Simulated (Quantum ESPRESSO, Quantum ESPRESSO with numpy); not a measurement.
# Ta2O5: band edges, effective masses and transport, part 7 of 7

How do electrons and holes move in Ta2O5? Find the band edges, their curvature and the transport coefficients against doping.

Quantum ESPRESSO 7.5; DFT PBEsol, scalar-relativistic, plane waves, GBRV ultrasoft pseudopotentials.

So far. Step 6 (Bands along a path): The path shows a direct gap of 1.64 eV (valence top at Γ, conduction bottom at Γ). Step 7 (Curvature at the band edges): The refined gap is 1.639 eV, within a few meV of the value on the ground-state mesh. Spin–orbit coupling is left out, and with these heavy atoms it can move the edges and change the masses.

## (8) Transport from the interpolated bands

Boltzmann transport with one relaxation time: doping only moves the chemical potential, and τ drops out of the Seebeck and Hall coefficients.

This step: DFT PBEsol, scalar-relativistic, plane waves, GBRV ultrasoft pseudopotentials (Quantum ESPRESSO with numpy post-processing).

Numbers from this step:

```yaml
hole_density_of_states_mass_at_300_k: 4.36 m_e, all valleys
electron_density_of_states_mass_at_300_k: 0.818 m_e, all valleys; rough where light
gap_used: 1.639 eV
```

Rigid bands, constant relaxation time; rows that the mesh does not resolve are left out; y agrees with x. Transport, by row, the first 40 of 48 rows:

| T (K) | doping (cm^-3, + holes) | mu - E_VBM (eV) | S x (uV/K) | S z (uV/K) | sigma/tau x (1/(Ω m s)) | sigma/tau z (1/(Ω m s)) | kappa_e/tau x (W/(m K s)) | kappa_e/tau z (W/(m K s)) | S² sigma/tau x (W/(m K² s)) | S² sigma/tau z (W/(m K² s)) | R_H, B along z (cm³/C) | Lorenz number (1e-8 V²/K²) | conductivity mass (m_e) | minority/majority carriers | mean S with tau ~ 1/DOS (uV/K) |
| --- | --- | --- | --- | --- | --- | --- | --- | --- | --- | --- | --- | --- | --- | --- | --- |
| 300 | -1.00e21 | 1.993 | -37.9 | -157.2 | 7.06e19 | 1.48e19 | 5.39e14 | 8.81e13 | 1.01e11 | 3.66e11 | -0.00626 | 2.49 | 0.542 | 7.50e-35 | 31.5 |
| 300 | -3.00e20 | 1.818 | -54.3 | -62.5 | 2.86e19 | 5.45e17 | 1.88e14 | 7.73e12 | 8.43e10 | 2.13e9 | -0.0209 | 2.22 | 0.439 | 2.20e-31 | -41.6 |
| 300 | -1.00e20 | 1.724 | -112.6 | -71.6 | 1.01e19 | 3.18e17 | 6.33e13 | 1.85e12 | 1.28e11 | 1.63e9 | -0.0625 | 2.09 | 0.412 | 2.50e-29 | -73.8 |
| 300 | -3.00e19 | 1.665 | -192.3 | -158.3 | 3.04e18 | 1.22e17 | 1.84e13 | 5.64e11 | 1.13e11 | 3.05e9 | -0.208 | 2.01 | 0.408 | 8.20e-28 | -142.9 |
| 300 | -1.00e19 | 1.627 | -278.5 | -247.7 | 1.01e18 | 4.32e16 | 5.97e12 | 1.88e11 | 7.85e10 | 2.65e9 | -0.626 | 1.96 | 0.409 | 1.00e-26 | -225.8 |
| 300 | -3.00e18 | 1.593 | -379 | -349.4 | 3.03e17 | 1.32e16 | 1.77e12 | 5.65e10 | 4.35e10 | 1.61e9 | -2.09 | 1.94 | 0.41 | 1.30e-25 | -324.8 |
| 300 | -1.00e18 | 1.563 | -472.7 | -443.5 | 1.01e17 | 4.43e15 | 5.88e11 | 1.88e10 | 2.26e10 | 8.71e8 | -6.26 | 1.93 | 0.41 | 1.20e-24 | -418.1 |
| 300 | -1.00e17 | 1.504 | -670.7 | -641.7 | 1.01e16 | 4.44e14 | 5.87e10 | 1.88e9 | 4.54e9 | 1.83e8 | -62.6 | 1.93 | 0.41 | 1.30e-22 | -615.8 |
| 300 | 1.00e17 | 0.1999 | 837.1 | 789.8 | 2.78e15 | 1.70e11 | 1.21e10 | 332000 | 1.95e9 | 106000 | 62.1 | 1.45 | 1.52 | 1.30e-22 | 833.4 |
| 300 | 1.00e18 | 0.1403 | 638.7 | 591.4 | 2.78e16 | 1.70e12 | 1.21e11 | 3320000 | 1.13e10 | 596000 | 6.21 | 1.45 | 1.52 | 1.30e-24 | 635 |
| 300 | 3.00e18 | 0.1118 | 544 | 496.6 | 8.33e16 | 5.10e12 | 3.62e11 | 9960000 | 2.47e10 | 1260000 | 2.07 | 1.45 | 1.52 | 1.40e-25 | 540.3 |
| 300 | 1.00e19 | 0.0803 | 440.2 | 392.5 | 2.78e17 | 1.69e13 | 1.21e12 | 33200000 | 5.38e10 | 2610000 | 0.621 | 1.46 | 1.52 | 1.20e-26 | 436.6 |
| 300 | 3.00e19 | 0.0507 | 345.5 | 296.7 | 8.33e17 | 5.01e13 | 3.68e12 | 99800000 | 9.94e10 | 4410000 | 0.207 | 1.47 | 1.52 | 1.30e-27 | 341.9 |
| 300 | 1.00e20 | 0.0155 | 241.7 | 189.1 | 2.77e18 | 1.58e14 | 1.27e13 | 3.34e8 | 1.62e11 | 5660000 | 0.0621 | 1.53 | 1.52 | 1.00e-28 | 238 |
| 300 | 3.00e20 | -0.0258 | 148.3 | 83.6 | 8.26e18 | 3.91e14 | 4.22e13 | 9.91e8 | 1.82e11 | 2730000 | 0.0207 | 1.7 | 1.54 | 6.80e-30 | 144.3 |
| 300 | 1.00e21 | -0.1111 | 63 | -36.7 | 2.64e19 | 4.40e14 | 1.70e14 | 2.67e9 | 1.05e11 | 594000 | 0.00607 | 2.15 | 1.6 | 7.50e-32 | 58.7 |
| 600 | -1.00e21 | 1.971 | -70.4 | -201.6 | 6.82e19 | 1.77e19 | 1.01e15 | 1.88e14 | 3.38e11 | 7.20e11 | -0.00636 | 2.38 | 0.549 | 1.30e-17 | 6.7 |
| 600 | -3.00e20 | 1.803 | -106.8 | -322.9 | 2.68e19 | 1.40e18 | 3.43e14 | 4.37e13 | 3.06e11 | 1.46e11 | -0.0212 | 2.21 | 0.461 | 1.10e-15 | -64.7 |
| 600 | -1.00e20 | 1.697 | -181.1 | -296.8 | 9.57e18 | 3.61e17 | 1.09e14 | 1.55e13 | 3.14e11 | 3.18e10 | -0.0631 | 2 | 0.434 | 2.60e-14 | -135.4 |
| 600 | -3.00e19 | 1.615 | -276.2 | -346.1 | 2.92e18 | 1.11e17 | 3.22e13 | 4.31e12 | 2.23e11 | 1.33e10 | -0.21 | 1.92 | 0.426 | 4.20e-13 | -224.6 |
| 600 | -1.00e19 | 1.552 | -368.1 | -426.1 | 9.78e17 | 3.76e16 | 1.07e13 | 1.39e12 | 1.33e11 | 6.82e9 | -0.629 | 1.9 | 0.424 | 4.20e-12 | -314.5 |
| 600 | -3.00e18 | 1.488 | -470.8 | -524.9 | 2.94e17 | 1.13e16 | 3.19e12 | 4.12e11 | 6.51e10 | 3.12e9 | -2.1 | 1.89 | 0.423 | 4.90e-11 | -416.5 |
| 600 | -1.00e18 | 1.431 | -565.2 | -618.2 | 9.80e16 | 3.79e15 | 1.06e12 | 1.37e11 | 3.13e10 | 1.45e9 | -6.29 | 1.89 | 0.423 | 4.40e-10 | -510.7 |
| 600 | -1.00e17 | 1.311 | -763.5 | -816 | 9.80e15 | 3.79e14 | 1.06e11 | 1.36e10 | 5.71e9 | 2.52e8 | -62.9 | 1.89 | 0.423 | 4.50e-8 | -708.9 |
| 600 | 1.00e17 | 0.4362 | 897.5 | 823.5 | 2.70e15 | 1.01e11 | 2.40e10 | 513000 | 2.18e9 | 68400 | 61.3 | 1.48 | 1.56 | 4.50e-8 | 892.1 |
| 600 | 1.00e18 | 0.3171 | 699.1 | 625.6 | 2.70e16 | 1.01e12 | 2.40e11 | 4160000 | 1.32e10 | 394000 | 6.13 | 1.48 | 1.56 | 4.50e-10 | 693.7 |
| 600 | 3.00e18 | 0.2602 | 604.4 | 530.8 | 8.11e16 | 3.02e12 | 7.21e11 | 12400000 | 2.96e10 | 851000 | 2.04 | 1.48 | 1.56 | 5.00e-11 | 599 |
| 600 | 1.00e19 | 0.1976 | 500.7 | 426.9 | 2.70e17 | 1.00e13 | 2.41e12 | 41600000 | 6.78e10 | 1820000 | 0.613 | 1.49 | 1.56 | 4.40e-12 | 495.3 |
| 600 | 3.00e19 | 0.1396 | 406 | 331.6 | 8.10e17 | 2.96e13 | 7.27e12 | 1.26e8 | 1.34e11 | 3250000 | 0.204 | 1.49 | 1.56 | 4.80e-13 | 400.6 |
| 600 | 1.00e20 | 0.0734 | 302.5 | 226 | 2.70e18 | 9.34e13 | 2.47e13 | 4.28e8 | 2.47e11 | 4770000 | 0.0612 | 1.52 | 1.57 | 4.00e-14 | 297 |
| 600 | 3.00e20 | 0.0048 | 208.7 | 127.1 | 8.03e18 | 2.37e14 | 7.76e13 | 1.37e9 | 3.50e11 | 3830000 | 0.0203 | 1.61 | 1.58 | 3.50e-15 | 203.1 |
| 600 | 1.00e21 | -0.1035 | 111.9 | 35.3 | 2.62e19 | 4.13e14 | 2.93e14 | 5.71e9 | 3.27e11 | 514000 | 0.00598 | 1.87 | 1.62 | 1.30e-16 | 106.9 |
| 900 | -1.00e21 | 1.943 | -102.5 | -222.8 | 6.48e19 | 2.05e19 | 1.33e15 | 3.06e14 | 6.80e11 | 1.02e12 | -0.00645 | 2.2 | 0.563 | 9.20e-12 | -24.7 |
| 900 | -3.00e20 | 1.77 | -157.2 | -361.9 | 2.43e19 | 3.06e18 | 4.63e14 | 6.98e13 | 6.00e11 | 4.01e11 | -0.0217 | 2.14 | 0.491 | 2.90e-10 | -93.8 |
| 900 | -1.00e20 | 1.649 | -235.5 | -447.4 | 8.70e18 | 7.62e17 | 1.54e14 | 2.58e13 | 4.82e11 | 1.53e11 | -0.0646 | 2.04 | 0.465 | 4.10e-9 | -175.5 |
| 900 | -3.00e19 | 1.542 | -333.2 | -538.9 | 2.67e18 | 2.08e17 | 4.58e13 | 8.21e12 | 2.97e11 | 6.04e10 | -0.214 | 2 | 0.457 | 5.40e-8 | -272.7 |
| 900 | -1.00e19 | 1.452 | -426.2 | -628.9 | 8.97e17 | 6.76e16 | 1.52e13 | 2.79e12 | 1.63e11 | 2.68e10 | -0.643 | 1.98 | 0.454 | 5.20e-7 | -365.3 |
| 900 | -3.00e18 | 1.358 | -529.3 | -730.8 | 2.70e17 | 2.01e16 | 4.56e12 | 8.41e11 | 7.55e10 | 1.07e10 | -2.14 | 1.98 | 0.453 | 5.80e-6 | -468.2 |
| 900 | -1.00e18 | 1.272 | -623.8 | -825 | 8.99e16 | 6.69e15 | 1.53e12 | 2.81e11 | 3.50e10 | 4.55e9 | -6.42 | 1.99 | 0.453 | 5.30e-5 | -562.7 |
| 900 | -1.00e17 | 1.094 | -818.3 | -1023 | 9.06e15 | 6.72e14 | 2.14e11 | 2.83e10 | 6.06e9 | 7.03e8 | -63.7 | 2.7 | 0.452 | 0.0052 | -759.8 |

Mean of the diagonal. Seebeck coefficient against p-type doping:

| p-type doping (cm^-3) | 300 K (μV/K) | 600 K (μV/K) | 900 K (μV/K) |
| --- | --- | --- | --- |
| 1.0e17 | 821 | 873 | 120 |
| 1.0e18 | 623 | 675 | 449 |
| 3.0e18 | 528 | 580 | 576 |
| 1.0e19 | 424 | 476 | 510 |
| 3.0e19 | 329 | 381 | 418 |
| 1.0e20 | 224 | 277 | 315 |
| 3.0e20 | 127 | 182 | 222 |
| 1.0e21 | 29.8 | 86.3 | 129 |

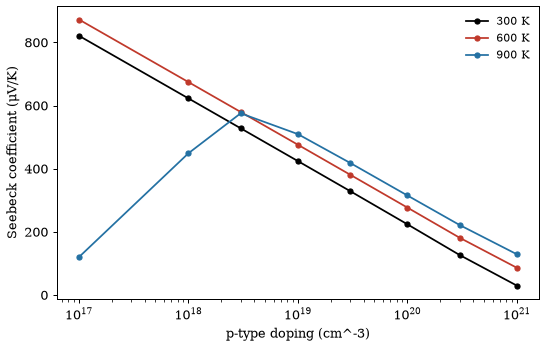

Seebeck coefficient against p-type doping.

The density of states has structure finer than the step of the table below, so its rows give means over 0.2 eV, whole bins alone (the curve runs from -1.5 to 3.12 eV). Peaks (eV: height): -1.26: 5.35, 3.00: 3.67.

Density of states against energy, zero at the valence-band maximum; means over each step:

| energy (eV) | density of states (states/eV/cell) |
| --- | --- |
| -1.4 | 3.16 |
| -1.2 | 3.75 |
| -1.0 | 2.04 |
| -0.8 | 1.76 |
| -0.6 | 1.53 |
| -0.4 | 1.38 |
| -0.2 | 1.27 |
| 0.0 | 0.584 |
| 0.2 | 0 |
| 0.4 | 0 |
| 0.6 | 0 |
| 0.8 | 0 |
| 1.0 | 0 |
| 1.2 | 0 |
| 1.4 | 0 |
| 1.6 | 0.0334 |
| 1.8 | 0.305 |
| 2.0 | 1.08 |
| 2.2 | 1.76 |
| 2.4 | 1.93 |
| 2.6 | 2.20 |
| 2.8 | 2.86 |
| 3.0 | 3.43 |

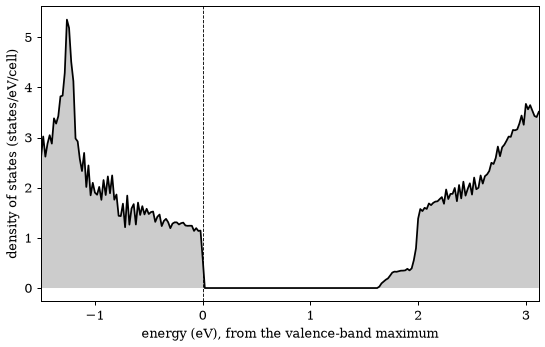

Density of states, plotted against energy.

Settings: bands on 12×12×12 points, 1024 star functions (5 a point), sums on 72×72×90; no shift of the gap.

The thermal density-of-states mass of electrons, 0.82 mₑ, differs from 0.68 mₑ from the curvature and the valley count: higher valleys or non-parabolic bands add states within kT.

## (9) What came out

```json
{
  "gap": "1.639 eV, direct",
  "valence-band maximum": "Γ",
  "conduction-band minimum": "Γ",
  "electron masses (mₑ)": "0.268, 0.268, 4.34",
  "hole masses along [100], from the top branch down (mₑ)": "0.999",
  "hole masses along [001], from the top branch down (mₑ)": "",
  "Seebeck coefficient at 300 K, n-type 1e19 cm⁻³ (x, y, z)": "-278, -278, -248 µV/K",
  "Seebeck coefficient at 300 K, p-type 1e19 cm⁻³ (x, y, z)": "440, 440, 392 µV/K"
}
```

In words: Ta2O5 has a direct gap of 1.64 eV at this level, from Γ to Γ, with conductivity masses of 0.39 mₑ (from the curvature) for electrons and 1.5 mₑ (thermal average) for holes. The conduction valley is strongly anisotropic: its heaviest mass is 16 times its lightest. At 1e20 cm⁻³ and 300 K the power factor over τ is larger for holes, by a factor of 1.3; equal relaxation times are assumed, which favours heavy bands. Between 1e17 and 1e18 cm⁻³ the Seebeck coefficient of holes falls by 198 µV/K, the (k/e) ln 10 = 198 µV/K a decade of a non-degenerate gas. At 300 K and 1e18 cm⁻³ the holes give a Lorenz number of 1.45e-8 V²/K², against 1.86e-8 for one parabolic band: bands that are flat along one direction or narrow against kT pull it down (1.49e-8 in two dimensions). Semilocal functionals usually give gaps that are too small, and light masses that are too light along with them. Spin–orbit coupling is left out, which can shift and split bands of the heavier elements.

Measured cost of this study's runs, whether or not they are used above (Quantum ESPRESSO's pw.x, PBEsol, Ta2O5, 7 atoms, cutoff 45 Ry), all on 4 MPI ranks of Arm Neoverse V2, shared host:

| run | k-mesh | dense mesh | runs | wall time |
| --- | --- | --- | --- | --- |
| SCF | 6×6×6 | – | 2 | 39 s to 1.7 min each |
| cell relaxation | 6×6×6 | – | 1 | 7.9 min |
| states at fixed density | 12×12×12 | 12×12×12 | 1 | 86 s |
| bands at fixed density | – | – | 2 | 41 s to 2.1 min each |

Each time is that of one step. Some steps read the files of earlier runs, which need not all be listed here.

[Launcher and loader lines and one remark on files are left out of these logs.]

[Logs are printed without paths, hosts, clocks, repeated set-up lines and the standing remarks that a program may print on its own settings, such as how far it seeks lower states.]

[Hosts, paths, dates, database ids (printed as entryN), source tags and the programs' standing remarks are cut or masked in the printed files.]
